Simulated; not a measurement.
# Na on Al (Aluminum) (100), part 3 of 4

This session takes Al (Aluminum) and sets out to prepare the clean (100) slab, then find where and how strongly Na adsorbs.

DFT PBE, scalar-relativistic, plane waves, PAW. Earlier steps stand in the parts before.

## (5) Na put at a bridge (Al-Al) site

Contents of input.yaml:

```yaml
crystal:
  lattice:
    - [4.0414568106, 0.0, 0.0]
    - [0.0, 4.0414568106, 0.0]
    - [0.0, 0.0, 25.0621852159]
  atoms:
    - { symbol: Al, position: [0.0, 0.5, 0.3391563795] }
    - { symbol: Al, position: [0.5, 0.0, 0.3391563795] }
    - { symbol: Al, position: [0.5, 0.5, 0.4197849595] }
    - { symbol: Al, position: [0.0, 0.0, 0.4197849595] }
    - { symbol: Al, position: [0.0, 0.5, 0.5032731985] }
    - { symbol: Al, position: [0.5, 0.0, 0.5032731985] }
    - { symbol: Al, position: [0.5, 0.5, 0.5857247855] }
    - { symbol: Al, position: [0.0, 0.0, 0.5857247855] }
    - { symbol: Na, position: [0.25, 0.75, 0.6854766618] }
basis:
  ecutwfc: 420
kpoints:
  mp_grid: { grid: [7, 7, 1] }
hamiltonian:
  xc: pbe
scf:
  occupations: { method: gaussian, width: 0.1 }
output:
  forces: true
  eigenvalues: true
  write_density: true
  write_potential: true
  elf: true
  volumetric_format: npy
relax:
  adjacent_minimum: "off"
  f_tol: 0.03
  max_steps: 70
  constraints: [{ sites: [0, 1, 2, 3] }]
efield:
  axis: 3
  dipole_correction: true
```

Launch:

```sh
$ dft run input.yaml --threads 1 --pin off --max-ram 2560MiB --backend cpu --events-out ev --progress --plain --runs-dir out
```

What it wrote:

```text
Warning: RAYON_NUM_THREADS=1 ignored (pool sized by the plan → 1); use --threads N
Engine: dft, x86_64-unknown-linux-gnu
Pseudopotentials: kind: paw
Pseudopotential: Al, paw, valence charge 3, recommended cutoff 420 eV (normal), Al.paw
Pseudopotential: Na, paw, valence charge 9, recommended cutoff 420 eV (normal), Na.paw
Functional definition: PBE
  parameter kappa = 0.804
  parameter beta = 0.06672455060314922
  exchange = pbe_x(kappa = kappa, mu = beta*pi^2/3)
  correlation = pbe_c(beta = beta)
Crystal: 9 atoms, lattice volume = 409.350 Å³
Basis set: ecut = 420 eV, 8067 PW (Γ), exchange–correlation on 60×60×360 points (8 copies of the dense FFT grid, shifted against one another)
Bands: 26, of which v1, the nominal top of the filled ones, is band 17 counted from 1 (16 counted from 0)
Symmetry: 4 space group operations
Space group: Cmm2 (ITA 35), of the structure as read, at distance tolerance 7.4e-5 Å
k-points: 16 of 49
Non-local potential: Al, projectors of the file, l = 0: 2, l = 1: 2, l = 2: 1
Non-local potential: Na, projectors of the file, l = 0: 3, l = 1: 2, l = 2: 1
PAW form: soft (Blöchl's): semilocal exchange-correlation on the pseudo side does not see the compensation charge
PAW one-centre angular grid: Al, 110 points (default); XC on 64 Gauss nodes
PAW one-centre angular grid: Na, 110 points (default); XC on 64 Gauss nodes
Initial density: superposition of atomic densities (neutral atoms: chi_scale 0, normalization atom), corrected by the library's trained network
Initial wavefunctions: pseudopotential atomic-orbital guess
Functional: x = pbe(κ = 0.804, μ = 0.2195149727645171), c = pbe(β = 0.06672455060314922)
SCF iter   1: F=—  HF=-5784.616321 eV  |F-HF|=—  |Δ(HF+E_count)|=         —  Δρ=1.56e-3  dr2=4.66e-1  ethr=1.77e-3  p=0.172 e·Å  D=7.62e-2 V/Å  ΔV_dip=-1.91 eV  dr2_dipole=2.57e-1  V_vac-E_F(+/−)=2.28/4.19 eV  ⟨swp⟩=10.8  Hψ=2750  notcnv=0
efield: sawtooth ramp at fractional position 0.9623 (placed from the atoms, in the widest stretch of the axis that holds none; the zero of the levels goes with the place), width 0.1000; the density the first Hamiltonian is built on has a dipole p = 0.172 e·Å; the dipole correction subtracts the counter field D = 7.62e-2 V/Å, which shifts the + side's vacuum level by -1.91 eV against the − side's; the planar-averaged density in the ramp window peaks in size at 6.1e-5 e/Å³
preconditioner: auto → LDOS  [insulator: Δε(μ)=0.130 eV  Ē_g=5.900 eV  σ=0.100 eV  W_gap=0.58  n_scr=42 (ndim 8)  ℏωp=9.2 eV  f_vac=0.473  D(μ)=4.18/eV (n_scr^D=10)  ε∞_Penn≈3.4  β→1.0]
SCF iter   2: F=—  HF=-5784.597736 eV  |F-HF|=—  |Δ(HF+E_count)|=   1.86e-2  Δρ=5.25e-4  dr2=1.89e-2  ethr=1.41e-3  p=0.163 e·Å  D=7.21e-2 V/Å  ΔV_dip=-1.81 eV  dr2_dipole=6.51e-3  V_vac-E_F(+/−)=2.50/4.31 eV  ⟨swp⟩=1.3  Hψ=549  notcnv=0  defer=8
SCF iter   3: F=—  HF=-5784.595328 eV  |F-HF|=—  |Δ(HF+E_count)|=   2.41e-3  Δρ=2.93e-4  dr2=8.39e-3  ethr=5.72e-5  p=0.149 e·Å  D=6.57e-2 V/Å  ΔV_dip=-1.65 eV  dr2_dipole=5.36e-3  V_vac-E_F(+/−)=2.66/4.31 eV  ⟨swp⟩=1.7  Hψ=441  notcnv=0  defer=13
SCF iter   4: F=—  HF=-5784.595046 eV  |F-HF|=—  |Δ(HF+E_count)|=   2.82e-4  Δρ=9.28e-5  dr2=1.75e-3  ethr=2.54e-5  p=0.145 e·Å  D=6.39e-2 V/Å  ΔV_dip=-1.60 eV  dr2_dipole=8.22e-4  V_vac-E_F(+/−)=2.69/4.30 eV  ⟨swp⟩=1.0  Hψ=402  notcnv=0  defer=15
SCF iter   5: F=—  HF=-5784.594866 eV  |F-HF|=—  |Δ(HF+E_count)|=   1.80e-4  Δρ=4.35e-5  dr2=2.93e-4  ethr=5.29e-6  p=0.142 e·Å  D=6.27e-2 V/Å  ΔV_dip=-1.57 eV  dr2_dipole=2.61e-4  V_vac-E_F(+/−)=2.74/4.31 eV  ⟨swp⟩=1.6  Hψ=414  notcnv=0  defer=15
SCF iter   6: F=—  HF=-5784.594849 eV  |F-HF|=—  |Δ(HF+E_count)|=   1.69e-5  Δρ=1.64e-5  dr2=4.40e-5  ethr=8.89e-7  p=0.140 e·Å  D=6.20e-2 V/Å  ΔV_dip=-1.55 eV  dr2_dipole=3.03e-5  V_vac-E_F(+/−)=2.75/4.31 eV  ⟨swp⟩=1.2  Hψ=394  notcnv=0  defer=15
SCF iter   7: F=-5784.594845 eV  HF=-5784.594846 eV  |F-HF|=5.36e-7  |Δ(HF+E_count)|=   3.15e-6  Δρ=4.85e-6  dr2=5.25e-7  ethr=6.82e-8  p=0.139 e·Å  D=6.16e-2 V/Å  ΔV_dip=-1.54 eV  dr2_dipole=1.61e-7  V_vac-E_F(+/−)=2.76/4.31 eV  ⟨swp⟩=21.6  Hψ=4110  notcnv=0
SCF 1 converged in 7 iterations: F = -5784.594845 eV  dr2 = 5.25e-7
  Residual-converged pass: ⟨swp⟩=1.1  Hψ=481  notcnv=0  max |occ|·‖R‖ = 6.9e-9 eV (tolerance 1.0e-8 eV)  dr2=5.25e-7  dr2_onsite=1.29e-8  max |Δocc| = 1.6e-10
relax step   1: F+E_penalty+E_count = -5784.59484521 eV  Δ(F+E_penalty+E_count) = +0.000e0 eV  max|allowed force component| = 4.821e-1 eV/Å  Δτ_max = 0.0000 Å  (7 SCF iters, dr2 threshold 2.25e-5 eV, accepted)
Initial density: handed on by an earlier stage of this run
Initial wavefunctions: those handed on with the density
iter 1 solved again at ethr=2.65e-5 eV; its pass at ethr=3.10e-3 eV (dr2=8.75e-3 eV) is discarded
SCF iter   1: F=—  HF=-5784.631762 eV  |F-HF|=—  |Δ(HF+E_count)|=         —  Δρ=6.70e-4  dr2=8.10e-3  ethr=2.65e-5  p=0.139 e·Å  D=6.16e-2 V/Å  ΔV_dip=-1.54 eV  dr2_dipole=1.11e-3  V_vac-E_F(+/−)=2.76/4.30 eV  ⟨swp⟩=2.2  Hψ=1494  notcnv=0  defer=34
efield: sawtooth ramp at fractional position 0.9623 (handed on by an earlier solve), width 0.1000; the density the first Hamiltonian is built on has a dipole p = 0.139 e·Å; the dipole correction subtracts the counter field D = 6.16e-2 V/Å, which shifts the + side's vacuum level by -1.54 eV against the − side's; the planar-averaged density in the ramp window peaks in size at 7.5e-6 e/Å³
preconditioner: auto → LDOS  [insulator: Δε(μ)=0.190 eV  Ē_g=5.978 eV  σ=0.100 eV  W_gap=0.82  n_scr=42 (ndim 8)  ℏωp=9.2 eV  f_vac=0.468  D(μ)=2.11/eV (n_scr^D=6)  ε∞_Penn≈3.4  β→1.0]
SCF iter   2: F=—  HF=-5784.631030 eV  |F-HF|=—  |Δ(HF+E_count)|=   7.32e-4  Δρ=5.13e-4  dr2=7.91e-3  ethr=2.46e-5  p=0.144 e·Å  D=6.38e-2 V/Å  ΔV_dip=-1.60 eV  dr2_dipole=1.96e-3  V_vac-E_F(+/−)=2.72/4.32 eV  ⟨swp⟩=2.1  Hψ=574  notcnv=0  defer=34
SCF iter   3: F=—  HF=-5784.629877 eV  |F-HF|=—  |Δ(HF+E_count)|=   1.15e-3  Δρ=6.17e-5  dr2=1.90e-4  ethr=2.40e-5  p=0.141 e·Å  D=6.22e-2 V/Å  ΔV_dip=-1.56 eV  dr2_dipole=1.06e-4  V_vac-E_F(+/−)=2.74/4.31 eV  ⟨swp⟩=2.1  Hψ=491  notcnv=0  defer=34
SCF iter   4: F=-5784.629858 eV  HF=-5784.629866 eV  |F-HF|=7.38e-6  |Δ(HF+E_count)|=   1.12e-5  Δρ=2.23e-5  dr2=9.09e-6  ethr=4.40e-8  p=0.142 e·Å  D=6.26e-2 V/Å  ΔV_dip=-1.57 eV  dr2_dipole=6.09e-7  V_vac-E_F(+/−)=2.74/4.31 eV  ⟨swp⟩=20.5  Hψ=4460  notcnv=0
SCF 2 converged in 4 iterations: F = -5784.629858 eV  dr2 = 9.09e-6
relax step   2: F+E_penalty+E_count = -5784.62985834 eV  Δ(F+E_penalty+E_count) = -3.501e-2 eV  max|allowed force component| = 2.546e-1 eV/Å  Δτ_max = 0.0543 Å  (4 SCF iters, dr2 threshold 1.45e-5 eV, accepted)
SCF iter   1: F=—  HF=-5784.645119 eV  |F-HF|=—  |Δ(HF+E_count)|=         —  Δρ=5.48e-4  dr2=9.87e-3  ethr=5.72e-4  p=0.142 e·Å  D=6.26e-2 V/Å  ΔV_dip=-1.57 eV  dr2_dipole=6.44e-4  V_vac-E_F(+/−)=2.73/4.30 eV  ⟨swp⟩=3.6  Hψ=1177  notcnv=0  defer=30
efield: sawtooth ramp at fractional position 0.9623 (handed on by an earlier solve), width 0.1000; the density the first Hamiltonian is built on has a dipole p = 0.142 e·Å; the dipole correction subtracts the counter field D = 6.26e-2 V/Å, which shifts the + side's vacuum level by -1.57 eV against the − side's; the planar-averaged density in the ramp window peaks in size at 1.3e-5 e/Å³
preconditioner: auto → LDOS  [insulator: Δε(μ)=0.134 eV  Ē_g=5.949 eV  σ=0.100 eV  W_gap=0.64  n_scr=42 (ndim 8)  ℏωp=9.2 eV  f_vac=0.463  D(μ)=3.16/eV (n_scr^D=8)  ε∞_Penn≈3.4  β→1.0]
SCF iter   2: F=—  HF=-5784.644794 eV  |F-HF|=—  |Δ(HF+E_count)|=   3.25e-4  Δρ=2.26e-4  dr2=5.29e-3  ethr=2.99e-5  p=0.142 e·Å  D=6.28e-2 V/Å  ΔV_dip=-1.57 eV  dr2_dipole=2.87e-3  V_vac-E_F(+/−)=2.75/4.32 eV  ⟨swp⟩=1.8  Hψ=597  notcnv=0  defer=30
SCF iter   3: F=—  HF=-5784.644567 eV  |F-HF|=—  |Δ(HF+E_count)|=   2.26e-4  Δρ=4.69e-5  dr2=2.55e-5  ethr=1.60e-5  p=0.140 e·Å  D=6.21e-2 V/Å  ΔV_dip=-1.56 eV  dr2_dipole=8.62e-7  V_vac-E_F(+/−)=2.75/4.30 eV  ⟨swp⟩=1.0  Hψ=382  notcnv=0  defer=30
SCF iter   4: F=—  HF=-5784.644543 eV  |F-HF|=—  |Δ(HF+E_count)|=   2.37e-5  Δρ=1.54e-5  dr2=5.69e-6  ethr=1.23e-8  p=0.141 e·Å  D=6.23e-2 V/Å  ΔV_dip=-1.56 eV  dr2_dipole=5.07e-7  V_vac-E_F(+/−)=2.75/4.31 eV  ⟨swp⟩=20.8  Hψ=4705  notcnv=0
SCF iter   5: F=-5784.644542 eV  HF=-5784.644544 eV  |F-HF|=2.06e-6  |Δ(HF+E_count)|=   2.80e-7  Δρ=6.19e-6  dr2=1.57e-6  ethr=1.23e-8  p=0.141 e·Å  D=6.23e-2 V/Å  ΔV_dip=-1.56 eV  dr2_dipole=1.42e-6  V_vac-E_F(+/−)=2.74/4.30 eV  ⟨swp⟩=14.2  Hψ=3402  notcnv=0
WARN: efield: at this solve's end the planar-averaged density reaches 1.40e-5 e/Å³ inside the ramp window [0.9224, 0.1022] (bound 1e-5 e/Å³); by the running means of the window's planes the mean density over a ramp is at most 1.16e-5 e/Å³, which is held to the bound (the quickstart, § The vacuum guard, A window that rings); the window's nearer edge stands 5.78 Å from this solve's nearest atom along the axis. Its work functions, free energy, forces, stress, dipole, levels and responses can be off, and this figure does not tell by how much. A short vacuum, a low `basis.ecutwfc` or `basis.ecutrho_ratio` and negative occupations (`scf.occupations.method`) can put density there. See the manual's quickstart, § The vacuum guard
SCF 3 converged in 5 iterations: F = -5784.644542 eV  dr2 = 1.57e-6
relax step   3: F+E_penalty+E_count = -5784.64454172 eV  Δ(F+E_penalty+E_count) = -1.468e-2 eV  max|allowed force component| = 6.117e-2 eV/Å  Δτ_max = 0.1073 Å  (5 SCF iters, dr2 threshold 4.05e-6 eV, accepted)
SCF iter   1: F=—  HF=-5784.646119 eV  |F-HF|=—  |Δ(HF+E_count)|=         —  Δρ=2.18e-4  dr2=1.61e-3  ethr=3.74e-5  p=0.141 e·Å  D=6.23e-2 V/Å  ΔV_dip=-1.56 eV  dr2_dipole=3.19e-5  V_vac-E_F(+/−)=2.75/4.31 eV  ⟨swp⟩=3.2  Hψ=1042  notcnv=0  defer=33
efield: sawtooth ramp at fractional position 0.9623 (handed on by an earlier solve), width 0.1000; the density the first Hamiltonian is built on has a dipole p = 0.141 e·Å; the dipole correction subtracts the counter field D = 6.23e-2 V/Å, which shifts the + side's vacuum level by -1.56 eV against the − side's; the planar-averaged density in the ramp window peaks in size at 1.2e-5 e/Å³
preconditioner: auto → LDOS  [insulator: Δε(μ)=0.132 eV  Ē_g=5.951 eV  σ=0.100 eV  W_gap=0.62  n_scr=42 (ndim 8)  ℏωp=9.2 eV  f_vac=0.462  D(μ)=3.17/eV (n_scr^D=8)  ε∞_Penn≈3.4  β→1.0]
SCF iter   2: F=—  HF=-5784.645948 eV  |F-HF|=—  |Δ(HF+E_count)|=   1.71e-4  Δρ=1.04e-4  dr2=8.01e-4  ethr=4.89e-6  p=0.141 e·Å  D=6.23e-2 V/Å  ΔV_dip=-1.56 eV  dr2_dipole=4.39e-4  V_vac-E_F(+/−)=2.76/4.32 eV  ⟨swp⟩=1.9  Hψ=615  notcnv=0  defer=33
SCF iter   3: F=—  HF=-5784.645910 eV  |F-HF|=—  |Δ(HF+E_count)|=   3.77e-5  Δρ=1.87e-5  dr2=1.15e-5  ethr=2.43e-6  p=0.140 e·Å  D=6.20e-2 V/Å  ΔV_dip=-1.55 eV  dr2_dipole=1.84e-6  V_vac-E_F(+/−)=2.76/4.31 eV  ⟨swp⟩=1.3  Hψ=388  notcnv=0  defer=33
SCF iter   4: F=—  HF=-5784.645877 eV  |F-HF|=—  |Δ(HF+E_count)|=   3.28e-5  Δρ=4.15e-6  dr2=3.57e-7  ethr=3.49e-8  p=0.140 e·Å  D=6.20e-2 V/Å  ΔV_dip=-1.55 eV  dr2_dipole=3.97e-9  V_vac-E_F(+/−)=2.76/4.31 eV  ⟨swp⟩=2.0  Hψ=557  notcnv=0  defer=33
SCF iter   5: F=-5784.645877 eV  HF=-5784.645877 eV  |F-HF|=8.09e-9  |Δ(HF+E_count)|=   1.70e-7  Δρ=1.73e-6  dr2=7.07e-8  ethr=3.03e-10  p=0.140 e·Å  D=6.20e-2 V/Å  ΔV_dip=-1.55 eV  dr2_dipole=6.83e-10  V_vac-E_F(+/−)=2.76/4.31 eV  ⟨swp⟩=18.6  Hψ=3579  notcnv=0
WARN: efield: at this solve's end the planar-averaged density reaches 1.26e-5 e/Å³ inside the ramp window [0.9224, 0.1022] (bound 1e-5 e/Å³), and -2.81e-6 e/Å³ on another of its planes; by the running means of the window's planes the mean density over a ramp is at most 1.19e-5 e/Å³, which is held to the bound (the quickstart, § The vacuum guard, A window that rings); the window's nearer edge stands 5.74 Å from this solve's nearest atom along the axis. Its work functions, free energy, forces, stress, dipole, levels and responses can be off, and this figure does not tell by how much. A short vacuum, a low `basis.ecutwfc` or `basis.ecutrho_ratio` and negative occupations (`scf.occupations.method`) can put density there. See the manual's quickstart, § The vacuum guard
SCF 4 converged in 5 iterations: F = -5784.645877 eV  dr2 = 7.07e-8
relax step   4: F+E_penalty+E_count = -5784.64587748 eV  Δ(F+E_penalty+E_count) = -1.336e-3 eV  max|allowed force component| = 6.095e-3 eV/Å  Δτ_max = 0.0363 Å  (5 SCF iters, accepted)
WARN: The input density's exchange-correlation potential varies sharply where the density is thin. Do not read a vacuum level from v_tot or v_xc, or from such a field of the output density. On a cell that repeats whose density bears no net charge and no dipole along the vacuum's axis use v_es (v_loc + v_h of the components); under efield.dipole_correction with no amplitude use v_es + v_field, which holds any external_charges[].barrier, or the levels of the report's work_function block, which leave it out; under a non-zero efield.amplitude the vacuum is tilted and has no level; on a cell that repeats and bears such a dipole with no correction it is tilted too, and efield.dipole_correction with no amplitude gives each side of its ramp a level where efield: is served; in a cell that repeats whose density bears a net charge (total_charge, or a fill off its count) it is curved and has none; of a slab under crystal.periodic whose density bears no net charge use v_es, which has a level on each side, short of where the two are joined; of another it falls or rises all the way out and has none; of a slab beside external_charges read slab_vacuum_level instead, which it has where they leave it neutral. The grid or the basis barely resolves most such structure, and the values can differ between equally converged runs; as a rule a tighter scf.convergence.dr2_threshold does not remove it. Where the density itself ripples (under the LDA too) a higher basis.ecutwfc lessens it. The files hold the spikes' plane waves up to the density's cutoff. Files: v_tot and the like, and their columns of v_z.tsv (output.write_potential); v_xc and the like, and their columns of v_comp_z.tsv (output.write_potential_components); where files of the output density stand in their place, no point of their own thin density is over the threshold below, and this is of outcome.potential() and, of a run that writes arrays (npy), the arrays of these names. Measured: with its Gaussian average of σ = 0.25 Å subtracted twice, the exchange-correlation potential is over 0.1 eV at 2 of the grid points where the equally averaged density (valence and model cores) is under 1e-3 e/Å³, and 0.105 eV at the most among them, at an averaged density of 6.4e-8 e/Å³. See output.write_potential in the manual, Limitations
SCF converged after 5 iterations
Free energy (F): -5784.645877 eV
Harris-Foulkes:  -5784.645877 eV  (|F-HF|=8.09e-9)
Internal energy: -5784.630394 eV  (E = F + TS)
E sigma→0 (E₀):  -5784.638136 eV
Entropy (-TS):   -0.015483 eV (-1.720 meV/atom)
Fermi energy:    0.706266 eV
Dipole field:    D = 0.062047 V/Å  (p = 0.140364 e·Å, saw-weighted, corrected)
Work function:   Φ+ = 2.7565 eV   Φ− = 4.3118 eV
Levels:          The Fermi level and band energies are counted from a zero that moves with the ramp; work functions are not
Vacuum region:   at the solve's end the planar-averaged density reaches 1.26e-5 e/Å³ inside the ramp window [0.9224, 0.1022] (bound 1e-5 e/Å³), and -2.81e-6 e/Å³ on another of its planes; by the running means of the window's planes the mean density over a ramp is at most 1.19e-5 e/Å³, which is held to the bound (the quickstart, § The vacuum guard, A window that rings)
--- Per-component energies (eV) ---
  E_band       = -334.253436
  E_kinetic    = 291.774036
  E_local      = -8973.908922  (includes V_loc(G=0)·N_el)
  E_nonlocal   = 198.981569
  E_hartree    = 4245.798767
  E_xc         = -350.406369
  E_vxc        = -273.125883  (∫ρ·V_xc dr)
  E_paw        = -4001.466883  (= ΣΔE_a)
  E_vpaw       = -68.935996  (= ΣTr[D̂ρ^β])
  E_aug_tail   = -0.000048  (compensation charges beyond the density's cutoff)
  E_efield     = 0.004355  (sawtooth field / dipole correction)
  E_vefield    = -0.645524  (∫n·V_field dr)
  E_ewald      = 2804.593100
  E_smearing   = -0.015483  (= −TS)
  E_closure    = -0.000000  (closes the sum)
  Σ components = -5784.645877   (vs F -5784.645877, Δ=0.00e0)
--- Forces (eV/Å), atoms counted from 1 ---
  atom   1  Al     0.00124975     0.00124975    -0.13330513
  atom   2  Al    -0.00124975    -0.00124975    -0.13330513
  atom   3  Al    -0.00427536     0.00427536     0.12955070
  atom   4  Al     0.00427536    -0.00427536     0.12955070
  atom   5  Al    -0.00051107    -0.00051107     0.00127084
  atom   6  Al     0.00051107     0.00051107     0.00127084
  atom   7  Al    -0.00288847     0.00288847     0.00552682
  atom   8  Al     0.00288847    -0.00288847     0.00552682
  atom   9  Na    -0.00000000     0.00000000    -0.00609512
  max |Σ_I F_I| component: 8.65e-6 eV/Å
--- Band table (eV; the first three rows and the last of 16) ---
  k-point 0: bands = ["-52.6333", "-24.5494", "-24.5485", "-24.5480", "-9.8473", "-8.5904", "-6.4621", "-3.8708", "-1.7620", "-1.6695", "-1.6653", "-0.5275", "-0.5195", "-0.3419", "-0.3335", "0.0205", "0.9531", "0.9684", "1.4917", "1.5093", "1.8783", "2.8003", "2.9952", "3.1435", "3.9857", "3.9866"]
  k-point 1: bands = ["-52.6332", "-24.5497", "-24.5492", "-24.5481", "-9.6631", "-8.4075", "-6.2810", "-3.6907", "-3.3889", "-2.1902", "-1.5829", "-1.4979", "-0.3545", "-0.1389", "-0.1326", "0.2053", "1.0868", "1.6693", "1.7499", "2.0488", "2.2750", "2.9034", "3.2842", "3.3274", "4.1453", "4.1968"]
  k-point 2: bands = ["-52.6332", "-24.5529", "-24.5489", "-24.5479", "-9.1117", "-7.8603", "-5.7393", "-5.3140", "-4.0931", "-3.1521", "-2.0116", "-1.0598", "-0.9893", "0.1528", "0.3376", "0.5834", "0.7571", "1.6098", "2.1752", "2.5428", "2.5647", "2.6020", "3.6832", "3.7203", "3.8269", "4.1717"]
  k-point 15: bands = ["-52.6329", "-24.5551", "-24.5545", "-24.5480", "-6.5663", "-5.3387", "-5.3127", "-5.3085", "-4.0956", "-4.0785", "-4.0593", "-3.2445", "-2.8489", "-2.0472", "-1.9864", "-0.9630", "-0.4794", "0.4803", "0.6125", "1.1541", "2.1075", "2.6191", "2.7971", "3.2715", "3.8903", "4.3839"]
--- Relaxed structure (4 steps of the walk, 4 accepted, 0 SCFs on fresh bases) ---
  F+E_penalty+E_count = -5784.64587748 eV   max|allowed force component| = 6.095e-3 eV/Å
  atoms:
    - { symbol: Al, position: [0.0, 0.5, 0.3391563795] }
    - { symbol: Al, position: [0.5, 0.0, 0.3391563795] }
    - { symbol: Al, position: [0.5, 0.5, 0.4197849595] }
    - { symbol: Al, position: [0.0, 0.0, 0.4197849595] }
    - { symbol: Al, position: [0.0011626934797713945, 0.5011626934797714, 0.5037065046523759] }
    - { symbol: Al, position: [0.4988373065202286, -0.0011626934797713945, 0.5037065046523759] }
    - { symbol: Al, position: [0.503603126028376, 0.49639687397162396, 0.5851526655144894] }
    - { symbol: Al, position: [-0.0036031260283760913, 0.0036031260283760913, 0.5851526655144894] }
    - { symbol: Na, position: [0.25, 0.75, 0.6933732450255143] }
```

Wall time 19 s (1 thread of AMD EPYC 9R05 (Zen 5), shared host); peak memory 0.6 GiB.

Relaxation path:

```csv
step,energy from step 1 (eV/cell),largest force component (eV/Å)
1,0.0000,0.4821
2,-0.0350,0.2546
3,-0.0497,0.0612
4,-0.0510,0.0061
```

Step 1 is the start.

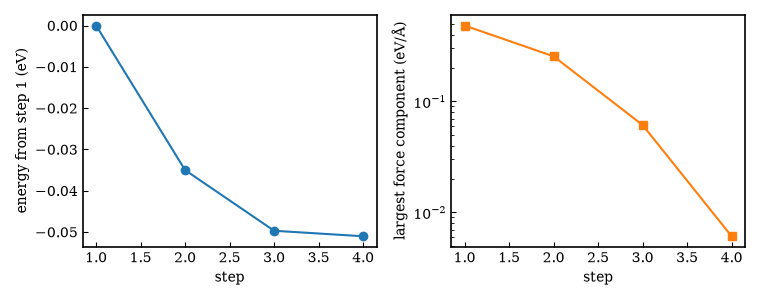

Energy and largest force along the relaxation.

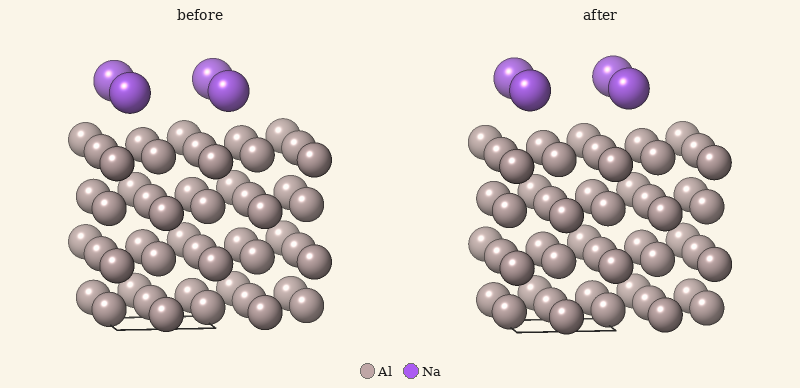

The structure before (left) and after (right) the relaxation, drawn at the same scale.

Read from this run: work function 2.76 eV (top face), 4.31 eV (bottom face); dipole along +c 0.140 e·Å per cell.

Axes a, b and c in the maps are those of this run's conventional cell (a, b, c = 5.715, 5.715, 25.062 Å).

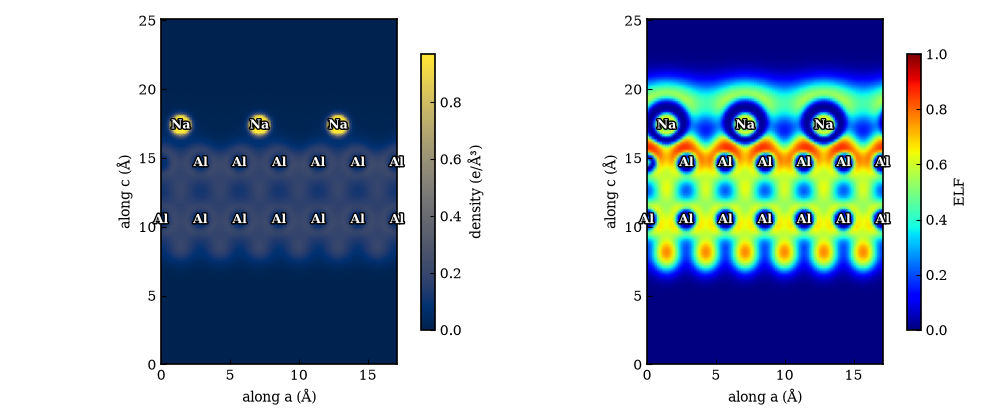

Density (left) and ELF (right) in a lattice plane of the grid's cell (edges 5.72 and 25.06 Å, at 0.000 of the third edge), which holds Al and Na. Only atoms in the plane are labelled; the density scale stops at 0.97 e/Å³. Both are smooth fields of the valence electrons: close to the nuclei they are not physical.

The highest ELF values outside the cores: 0.86 on the Al–Na line, 1.1 Å from Al; 0.83 beside Al, off the lines to its neighbours, 1.1 Å from Al; 0.77 on the Al–Al line, 1.1 Å from Al.

(Continued in part 4 of 4.)
